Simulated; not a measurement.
**SiNH₈O (charge +1): geometry relaxation**

System: SiNH₈O, charge +1, SMILES [NH4+].[SiH3]O.
Method: RKS PBE-D4/def2-SVP.

Figures and captions count atoms from 1; the log counts them from 0 in places.

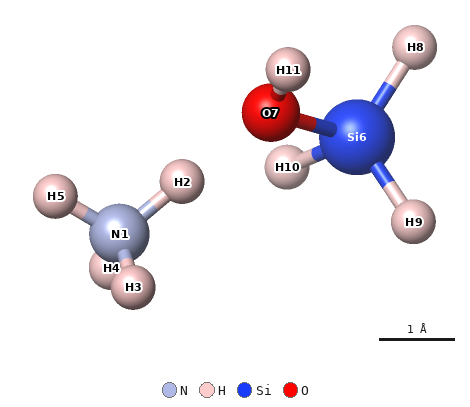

Figure 1. The input geometry (ball-and-stick view, seen at a tilt; atoms are numbered from 1 in the order of the input). Bond lengths as drawn: H–N 1.02 to 1.10 Å, H–O 0.96 Å, H–Si 1.45 to 1.46 Å and O–Si 1.69 Å.

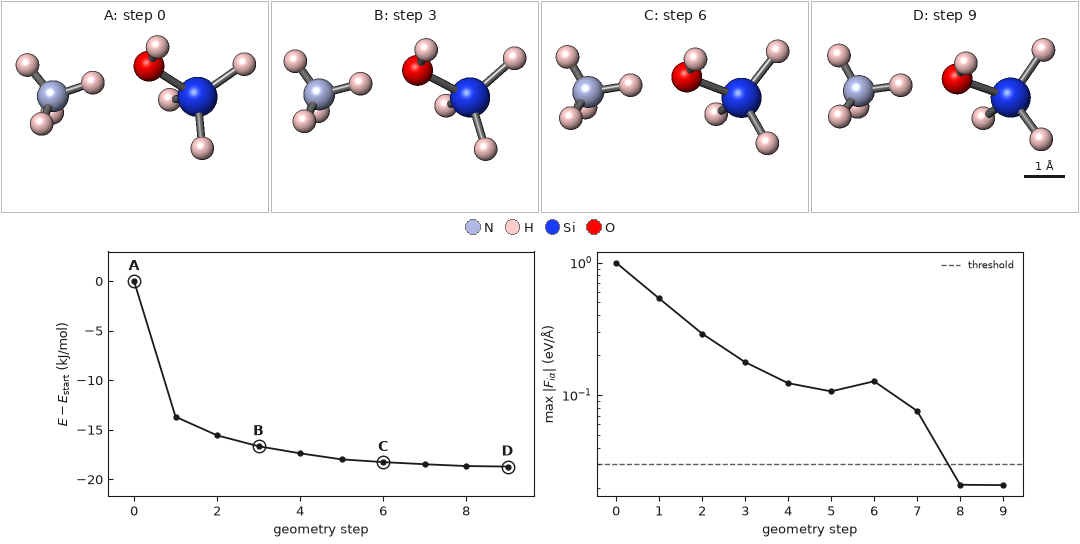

Figure 2. Frames of the relaxation (ball-and-stick view, seen at a tilt) above the curves, on which the letters mark them (the first geometry is step 0 here and step 1 in the log).

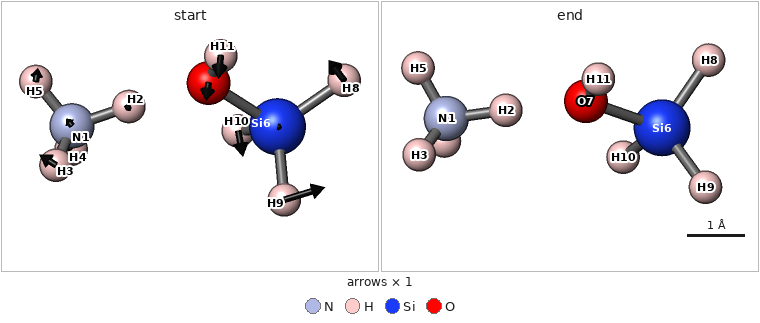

Figure 3. Before (left) and after (right) the relaxation, at one scale (ball-and-stick view, seen at a tilt). The black arrows give the displacements, at true length. The atom that moves furthest after the best rigid fit is H9 (0.77 Å). By element the largest moves are H 0.77 Å, O 0.35 Å, N 0.17 Å, Si 0.08 Å. Distances before and after: Si6–O7 1.691 → 1.746 Å, Si6–H8 1.451 → 1.496 Å, Si6–H10 1.462 → 1.498 Å, N1–H2 1.096 → 1.119 Å. Among the angles that change: O7–Si6–H9 104.6° → 108.9°, O7–Si6–H10 96.9° → 101.1°, H8–Si6–H10 116.5° → 112.4°. After 9 geometry steps the energy has fallen by 18.7 kJ/mol. The largest force component goes from 1 to 0.021 eV/Å. (Atoms are counted from 1 in the order of the input.)

The input that produced these results follows, with the program's output.

### Input file
```yaml
crystal:
  periodic: [false, false, false]
  atoms:
    - {symbol: N, position_ang: [-0.505200, -0.063100, -1.792800]}
    - {symbol: H, position_ang: [-0.222400, -0.390200, -0.786100]}
    - {symbol: H, position_ang: [0.328500, -0.009400, -2.384400]}
    - {symbol: H, position_ang: [-0.936400, 0.860900, -1.740100]}
    - {symbol: H, position_ang: [-1.170200, -0.726500, -2.195600]}
    - {symbol: Si, position_ang: [0.422900, 0.471600, 1.734900]}
    - {symbol: O, position_ang: [0.182800, -0.773800, 0.616800]}
    - {symbol: H, position_ang: [0.334500, -0.082400, 3.072800]}
    - {symbol: H, position_ang: [1.714700, 1.042700, 1.375700]}
    - {symbol: H, position_ang: [-0.691000, 1.313400, 1.301300]}
    - {symbol: H, position_ang: [0.541600, -1.643300, 0.797600]}
basis:
  gaussian: {orbitals: def2-SVP}
total_charge: 1
hamiltonian: {xc: pbe, dispersion: d4}
relax: {f_tol: 0.03, max_steps: 250}
```

Launch command:
```bash
dft run in.yaml --threads 4 --pin off --events-out ev --progress --plain --max-ram 9574MiB
```

### Log
```
Functional definition: PBE
  name "PBE"
  cite "Perdew, Burke & Ernzerhof, Phys. Rev. Lett. 77, 3865 (1996) doi:10.1103/PhysRevLett.77.3865"
  parent pbe
  parameter kappa = 0.804
  parameter beta = 0.06672455060314922
  exchange = pbe_x(kappa = kappa, mu = beta*pi^2/3)
  correlation = pbe_c(beta = beta)
975 factors; their error is unknown
mean field evaluation 1: about -11507.8771 eV, gradient 9.9e1 eV
mean field evaluation 2: about -11441.1652 eV, gradient 1.9e2 eV
mean field evaluation 4: about -11524.9927 eV, gradient 2.1e1 eV
mean field evaluation 8: about -11525.7638 eV, gradient 1.2e-1 eV
mean field evaluation 16: about -11525.7082 eV, gradient 3.5e-5 eV
mean field -11525.70817727 eV, -423.5619631092 hartree, gradient 3.5e-5 eV, S^2 0.000000; 0 other end points of the search recorded, 0 dependent functions left out
the calculation of the forces begins
reference -11525.70821187 eV, -423.5619643805 hartree; 18, 18 occupied and 68, 68 virtual orbitals, 975 factors
relax step   1: F+E_penalty+E_count = -11525.82440235 eV  Δ(F+E_penalty+E_count) = +0.000e0 eV  max|allowed force component| = 9.986e-1 eV/Å  Δτ_max = 0.0000 Å  (25 SCF iters, accepted)
these checks for a lower state are left out or cut short: starts, cluster_reference, orbital_swaps, neighbouring_geometries, increment
975 factors; their error is unknown
mean field -11525.85164470 eV, -423.5672354397 hartree, gradient 7.4e-6 eV, S^2 0.000000; 0 other end points of the search recorded, 0 dependent functions left out
the calculation of the forces begins
reference -11525.85167956 eV, -423.5672367211 hartree; 18, 18 occupied and 68, 68 virtual orbitals, 975 factors
relax step   2: F+E_penalty+E_count = -11525.96617215 eV  Δ(F+E_penalty+E_count) = -1.418e-1 eV  max|allowed force component| = 5.365e-1 eV/Å  Δτ_max = 0.1167 Å  (28 SCF iters, accepted)
these checks for a lower state are left out or cut short: starts, cluster_reference, orbital_swaps, neighbouring_geometries, increment
975 factors; their error is unknown
mean field -11525.87265245 eV, -423.5680074603 hartree, gradient 8.0e-6 eV, S^2 0.000000; 0 other end points of the search recorded, 0 dependent functions left out
the calculation of the forces begins
reference -11525.87268747 eV, -423.5680087474 hartree; 18, 18 occupied and 68, 68 virtual orbitals, 975 factors
relax step   3: F+E_penalty+E_count = -11525.98559692 eV  Δ(F+E_penalty+E_count) = -1.942e-2 eV  max|allowed force component| = 2.908e-1 eV/Å  Δτ_max = 0.0884 Å  (29 SCF iters, accepted)
these checks for a lower state are left out or cut short: starts, cluster_reference, orbital_swaps, neighbouring_geometries, increment
975 factors; their error is unknown
mean field evaluation 32: about -11525.8835 eV, gradient 3.7e0 eV
mean field -11525.88567536 eV, -423.5684860436 hartree, gradient 9.1e-6 eV, S^2 0.000000; 0 other end points of the search recorded, 0 dependent functions left out
the calculation of the forces begins
reference -11525.88571051 eV, -423.5684873354 hartree; 18, 18 occupied and 68, 68 virtual orbitals, 975 factors
relax step   4: F+E_penalty+E_count = -11525.99698394 eV  Δ(F+E_penalty+E_count) = -1.139e-2 eV  max|allowed force component| = 1.772e-1 eV/Å  Δτ_max = 0.1466 Å  (27 SCF iters, accepted)
these checks for a lower state are left out or cut short: starts, cluster_reference, orbital_swaps, neighbouring_geometries, increment
975 factors; their error is unknown
mean field -11525.89355879 eV, -423.5687757542 hartree, gradient 8.4e-6 eV, S^2 0.000000; 0 other end points of the search recorded, 0 dependent functions left out
the calculation of the forces begins
reference -11525.89359397 eV, -423.5687770472 hartree; 18, 18 occupied and 68, 68 virtual orbitals, 975 factors
relax step   5: F+E_penalty+E_count = -11526.00439655 eV  Δ(F+E_penalty+E_count) = -7.413e-3 eV  max|allowed force component| = 1.229e-1 eV/Å  Δτ_max = 0.0935 Å  (27 SCF iters, accepted)
these checks for a lower state are left out or cut short: starts, cluster_reference, orbital_swaps, neighbouring_geometries, increment
975 factors; their error is unknown
mean field -11525.90018226 eV, -423.5690191625 hartree, gradient 1.0e-5 eV, S^2 0.000000; 0 other end points of the search recorded, 0 dependent functions left out
the calculation of the forces begins
reference -11525.90021772 eV, -423.5690204656 hartree; 18, 18 occupied and 68, 68 virtual orbitals, 975 factors
relax step   6: F+E_penalty+E_count = -11526.01069854 eV  Δ(F+E_penalty+E_count) = -6.302e-3 eV  max|allowed force component| = 1.065e-1 eV/Å  Δτ_max = 0.1444 Å  (28 SCF iters, accepted)
these checks for a lower state are left out or cut short: starts, cluster_reference, orbital_swaps, neighbouring_geometries, increment
975 factors; their error is unknown
mean field -11525.90312940 eV, -423.5691274678 hartree, gradient 9.3e-6 eV, S^2 0.000000; 0 other end points of the search recorded, 0 dependent functions left out
the calculation of the forces begins
reference -11525.90316505 eV, -423.5691287778 hartree; 18, 18 occupied and 68, 68 virtual orbitals, 975 factors
relax step   7: F+E_penalty+E_count = -11526.01354972 eV  Δ(F+E_penalty+E_count) = -2.851e-3 eV  max|allowed force component| = 1.270e-1 eV/Å  Δτ_max = 0.1162 Å  (27 SCF iters, accepted)
these checks for a lower state are left out or cut short: starts, cluster_reference, orbital_swaps, neighbouring_geometries, increment
975 factors; their error is unknown
mean field evaluation 64: about -11525.9052 eV, gradient 1.0e-3 eV
mean field -11525.90517187 eV, -423.5692025272 hartree, gradient 7.8e-6 eV, S^2 0.000000; 0 other end points of the search recorded, 0 dependent functions left out
the calculation of the forces begins
reference -11525.90520755 eV, -423.5692038385 hartree; 18, 18 occupied and 68, 68 virtual orbitals, 975 factors
relax step   8: F+E_penalty+E_count = -11526.01577889 eV  Δ(F+E_penalty+E_count) = -2.229e-3 eV  max|allowed force component| = 7.582e-2 eV/Å  Δτ_max = 0.0326 Å  (29 SCF iters, accepted)
these checks for a lower state are left out or cut short: starts, cluster_reference, orbital_swaps, neighbouring_geometries, increment
975 factors; their error is unknown
mean field -11525.90673023 eV, -423.5692597957 hartree, gradient 8.5e-6 eV, S^2 0.000000; 0 other end points of the search recorded, 0 dependent functions left out
the calculation of the forces begins
reference -11525.90676591 eV, -423.5692611069 hartree; 18, 18 occupied and 68, 68 virtual orbitals, 975 factors
relax step   9: F+E_penalty+E_count = -11526.01767867 eV  Δ(F+E_penalty+E_count) = -1.900e-3 eV  max|allowed force component| = 2.100e-2 eV/Å  Δτ_max = 0.0658 Å  (27 SCF iters, accepted)
these checks for a lower state are left out or cut short: starts, cluster_reference, orbital_swaps, neighbouring_geometries, increment
975 factors; their error is unknown
mean field -11525.90696792 eV, -423.5692685308 hartree, gradient 8.7e-6 eV, S^2 0.000000; 0 other end points of the search recorded, 0 dependent functions left out
the calculation of the forces begins
reference -11525.90700353 eV, -423.5692698392 hartree; 18, 18 occupied and 68, 68 virtual orbitals, 975 factors
relax step  10: F+E_penalty+E_count = -11526.01822046 eV  Δ(F+E_penalty+E_count) = -5.418e-4 eV  max|allowed force component| = 2.089e-2 eV/Å  Δτ_max = 0.0607 Å  (28 SCF iters, accepted)
975 factors; their error is unknown
mean field evaluation 96: about -11525.9070 eV, gradient 1.4e-3 eV
mean field -11525.90696792 eV, -423.5692685308 hartree, gradient 1.0e-5 eV, S^2 0.000000; 1 other end points of the search recorded, 0 dependent functions left out
the calculation of the forces begins
reference -11525.90700353 eV, -423.5692698392 hartree; 18, 18 occupied and 68, 68 virtual orbitals, 975 factors
Total energy: -11526.01825607 eV, -423.5733582947 hartree
Atom 0 at    -0.639991    -0.153096    -1.847286 Å, force     0.004396    -0.002235    -0.000773 eV/Å
Atom 1 at    -0.152336    -0.382867    -0.867111 Å, force    -0.004944     0.000649    -0.006580 eV/Å
Atom 2 at     0.064261    -0.118992    -2.603610 Å, force    -0.007037     0.002751     0.005163 eV/Å
Atom 3 at    -1.115021     0.764262    -1.799697 Å, force     0.004079    -0.002691    -0.001489 eV/Å
Atom 4 at    -1.343498    -0.873633    -2.081318 Å, force     0.001635     0.000473     0.002234 eV/Å
Atom 5 at     0.460563     0.491797     1.806970 Å, force     0.012544    -0.004709     0.019841 eV/Å
Atom 6 at     0.469016    -0.616768     0.457942 Å, force     0.003332     0.004931     0.004029 eV/Å
Atom 7 at    -0.207646    -0.168000     2.971196 Å, force    -0.002484     0.001943    -0.014434 eV/Å
Atom 8 at     1.869038     0.894449     2.113042 Å, force    -0.020887    -0.000336    -0.014897 eV/Å
Atom 9 at    -0.349864     1.620915     1.247666 Å, force     0.013488    -0.011751     0.001880 eV/Å
Atom 10 at     0.945278    -1.458166     0.602306 Å, force    -0.004123     0.010975     0.005027 eV/Å
Dipole moment:    -0.385206    -0.281439    -1.365729 e Å
```

### Trajectory as extended XYZ (Å, eV, eV/Å), 10 frames, from step=1 to step=10
```
11
Properties=species:S:1:pos:R:3:forces:R:3 step=1 energy=-11525.82440
N    -0.5052   -0.0631   -1.7928    0.1288  -0.0796   0.1682
H    -0.2224   -0.3902   -0.7861    0.1264  -0.2288   0.3249
H     0.3285   -0.0094   -2.3844    0.3054   0.0152  -0.2943
H    -0.9364    0.8609   -1.7401   -0.2718   0.4860  -0.0346
H    -1.1702   -0.7265   -2.1956   -0.3282  -0.2756  -0.2533
Si    0.4229    0.4716    1.7349    0.0304   0.2450  -0.0993
O     0.1828   -0.7738    0.6168   -0.5501  -0.3414  -0.9986
H     0.3345   -0.0824    3.0728   -0.0568  -0.1786   0.8276
H     1.7147    1.0427    1.3757    0.7146   0.5148   0.1084
H    -0.6910    1.3134    1.3013   -0.4714   0.6816   0.0879
H     0.5416   -1.6433    0.7976    0.3726  -0.8387   0.1632
11
Properties=species:S:1:pos:R:3:forces:R:3 step=2 energy=-11525.96617
N    -0.5167   -0.0802   -1.8210    0.0477  -0.0656   0.0749
H    -0.2170   -0.4391   -0.8186    0.0405  -0.0602   0.1171
H     0.3104   -0.0230   -2.4344    0.0541   0.0080  -0.0997
H    -0.9400    0.8568   -1.7429   -0.0748   0.1051  -0.0199
H    -1.2042   -0.7265   -2.2363   -0.0893  -0.0469  -0.0869
Si    0.4244    0.4621    1.7291    0.1217   0.4283   0.2424
O     0.1934   -0.8026    0.5946   -0.2310  -0.1524  -0.5365
H     0.3138   -0.0701    3.1067   -0.0458  -0.1248   0.2001
H     1.7483    1.0992    1.4721    0.1252   0.0425   0.0148
H    -0.6783    1.4040    1.3715   -0.0718   0.0539  -0.0179
H     0.5656   -1.6806    0.7793    0.1236  -0.1878   0.1114
11
Properties=species:S:1:pos:R:3:forces:R:3 step=3 energy=-11525.98560
N    -0.5285   -0.0951   -1.8463    0.0218  -0.0278   0.0033
H    -0.2054   -0.4314   -0.8378    0.0052  -0.0273   0.0635
H     0.2846   -0.0495   -2.4847   -0.0434  -0.0004   0.0004
H    -0.9538    0.8461   -1.7824   -0.0046  -0.0269  -0.0157
H    -1.2276   -0.7496   -2.2379    0.0145   0.0286  -0.0011
Si    0.4365    0.4745    1.7581    0.0838   0.2167   0.2070
O     0.2160   -0.7724    0.5778   -0.0855  -0.1163  -0.2908
H     0.2835   -0.1029    3.1298   -0.0143  -0.0315  -0.0577
H     1.7827    1.1074    1.5531   -0.0501  -0.0433   0.0264
H    -0.6614    1.4347    1.4040    0.0421  -0.0277   0.0004
H     0.5732   -1.6619    0.7663    0.0306   0.0558   0.0644
11
Properties=species:S:1:pos:R:3:forces:R:3 step=4 energy=-11525.99698
N    -0.5500   -0.1173   -1.8718   -0.0109  -0.0025  -0.0633
H    -0.1891   -0.4077   -0.8572   -0.0112  -0.0279   0.0383
H     0.2390   -0.0841   -2.5428   -0.0776  -0.0095   0.0602
H    -0.9893    0.8205   -1.8348    0.0238  -0.0764  -0.0053
H    -1.2537   -0.7959   -2.2174    0.0793   0.0748   0.0453
Si    0.4503    0.4920    1.7945    0.0894  -0.0485   0.0980
O     0.2602   -0.7173    0.5468   -0.0226   0.0352  -0.0643
H     0.2121   -0.1628    3.1283    0.0044   0.0671  -0.1772
H     1.8269    1.0945    1.6923   -0.1420  -0.0784   0.0146
H    -0.6078    1.4928    1.4255    0.0637  -0.0644   0.0136
H     0.6012   -1.6149    0.7368    0.0037   0.1304   0.0402
11
Properties=species:S:1:pos:R:3:forces:R:3 step=5 energy=-11526.00440
N    -0.5657   -0.1287   -1.8774   -0.0222   0.0027  -0.0580
H    -0.1831   -0.3935   -0.8623   -0.0056  -0.0211   0.0340
H     0.2097   -0.0954   -2.5628   -0.0461  -0.0098   0.0421
H    -1.0209    0.8010   -1.8529    0.0155  -0.0498   0.0014
H    -1.2626   -0.8254   -2.1969    0.0562   0.0541   0.0293
Si    0.4615    0.4977    1.8072    0.0255  -0.0829   0.0539
O     0.2911   -0.6829    0.5262   -0.0068   0.0700  -0.0094
H     0.1429   -0.1849    3.1070    0.0299   0.0593  -0.1229
H     1.8528    1.0668    1.7777   -0.1116  -0.0628   0.0051
H    -0.5625    1.5238    1.4216    0.0498  -0.0309  -0.0037
H     0.6367   -1.5786    0.7127    0.0154   0.0713   0.0283
11
Properties=species:S:1:pos:R:3:forces:R:3 step=6 energy=-11526.01070
N    -0.5918   -0.1428   -1.8787   -0.0245  -0.0147  -0.0080
H    -0.1784   -0.3795   -0.8650   -0.0060   0.0065  -0.0069
H     0.1641   -0.1104   -2.5835   -0.0056  -0.0087   0.0112
H    -1.0646    0.7770   -1.8647    0.0020  -0.0088   0.0084
H    -1.2819   -0.8590   -2.1640    0.0258   0.0249   0.0058
Si    0.4593    0.4999    1.8224    0.1065  -0.0155  -0.0201
O     0.3406   -0.6383    0.4974   -0.0001   0.0177   0.0651
H     0.0417   -0.2094    3.0766   -0.0260   0.0665  -0.0880
H     1.8720    1.0042    1.9065   -0.1019  -0.0359  -0.0038
H    -0.4850    1.5790    1.3795    0.0255  -0.0672   0.0460
H     0.7239   -1.5207    0.6736    0.0043   0.0352  -0.0098
11
Properties=species:S:1:pos:R:3:forces:R:3 step=7 energy=-11526.01355
N    -0.6128   -0.1512   -1.8744   -0.0057  -0.0281   0.0340
H    -0.1725   -0.3724   -0.8657   -0.0196   0.0200  -0.0509
H     0.1266   -0.1180   -2.5960    0.0013  -0.0077   0.0016
H    -1.0963    0.7625   -1.8607   -0.0042   0.0092   0.0110
H    -1.3001   -0.8787   -2.1358    0.0159   0.0145  -0.0017
Si    0.4723    0.4987    1.8248   -0.0471   0.0104   0.0456
O     0.3843   -0.6144    0.4772    0.0716  -0.0344   0.0970
H    -0.0681   -0.2016    3.0394    0.0707   0.0614  -0.0989
H     1.8933    0.9576    1.9967   -0.1270  -0.0528  -0.0136
H    -0.4305    1.6008    1.3539    0.0624  -0.0301   0.0146
H     0.8036   -1.4833    0.6408   -0.0183   0.0375  -0.0387
11
Properties=species:S:1:pos:R:3:forces:R:3 step=8 energy=-11526.01578
N    -0.6187   -0.1519   -1.8688    0.0054  -0.0126   0.0237
H    -0.1651   -0.3735   -0.8670   -0.0240   0.0097  -0.0392
H     0.1120   -0.1174   -2.5995   -0.0054  -0.0038   0.0040
H    -1.1024    0.7618   -1.8468    0.0013   0.0012   0.0063
H    -1.3084   -0.8793   -2.1227    0.0110   0.0087  -0.0002
Si    0.4659    0.4980    1.8204    0.0122  -0.0189   0.0550
O     0.4049   -0.6143    0.4725    0.0199   0.0011   0.0558
H    -0.0970   -0.1962    3.0255    0.0337   0.0490  -0.0758
H     1.8851    0.9401    2.0215   -0.0751  -0.0227  -0.0069
H    -0.4105    1.6105    1.3313    0.0224  -0.0220  -0.0001
H     0.8339   -1.4780    0.6337   -0.0014   0.0103  -0.0225
11
Properties=species:S:1:pos:R:3:forces:R:3 step=9 energy=-11526.01768
N    -0.6299   -0.1517   -1.8569    0.0142   0.0006   0.0098
H    -0.1576   -0.3771   -0.8665   -0.0180   0.0021  -0.0205
H     0.0870   -0.1172   -2.6014   -0.0122   0.0017   0.0095
H    -1.1098    0.7638   -1.8212    0.0068  -0.0059   0.0009
H    -1.3265   -0.8758   -2.1003    0.0035   0.0013   0.0019
Si    0.4617    0.4934    1.8153    0.0134   0.0011  -0.0098
O     0.4390   -0.6160    0.4663    0.0061  -0.0159   0.0177
H    -0.1556   -0.1816    2.9994    0.0012   0.0158  -0.0210
H     1.8746    0.9164    2.0665   -0.0125  -0.0035   0.0084
H    -0.3763    1.6140    1.2816   -0.0001  -0.0092   0.0116
H     0.8932   -1.4684    0.6175   -0.0024   0.0118  -0.0084
11
Properties=species:S:1:pos:R:3:forces:R:3 step=10 energy=-11526.01822
N    -0.6400   -0.1531   -1.8473    0.0044  -0.0022  -0.0008
H    -0.1523   -0.3829   -0.8671   -0.0049   0.0006  -0.0066
H     0.0643   -0.1190   -2.6036   -0.0070   0.0028   0.0052
H    -1.1150    0.7643   -1.7997    0.0041  -0.0027  -0.0015
H    -1.3435   -0.8736   -2.0813    0.0016   0.0005   0.0022
Si    0.4606    0.4918    1.8070    0.0125  -0.0047   0.0198
O     0.4690   -0.6168    0.4579    0.0033   0.0049   0.0040
H    -0.2076   -0.1680    2.9712   -0.0025   0.0019  -0.0144
H     1.8690    0.8944    2.1130   -0.0209  -0.0003  -0.0149
H    -0.3499    1.6209    1.2477    0.0135  -0.0118   0.0019
H     0.9453   -1.4582    0.6023   -0.0041   0.0110   0.0050
```

### Results in brief

- outcome: converged
- total energy: −11526.0183 eV
- mean-field energy: −11525.9070 eV
- dispersion energy: −0.1113 eV
- SCF solution under orbital rotations: stable
- largest force (length of the vector) at the end: 0.026 eV/Å
- hardware: 4 threads of Arm Neoverse V1, 23 GiB of memory available, shared host
- wall time: 8.5 s (CPU time 28 s)
- peak memory: 0.13 GiB
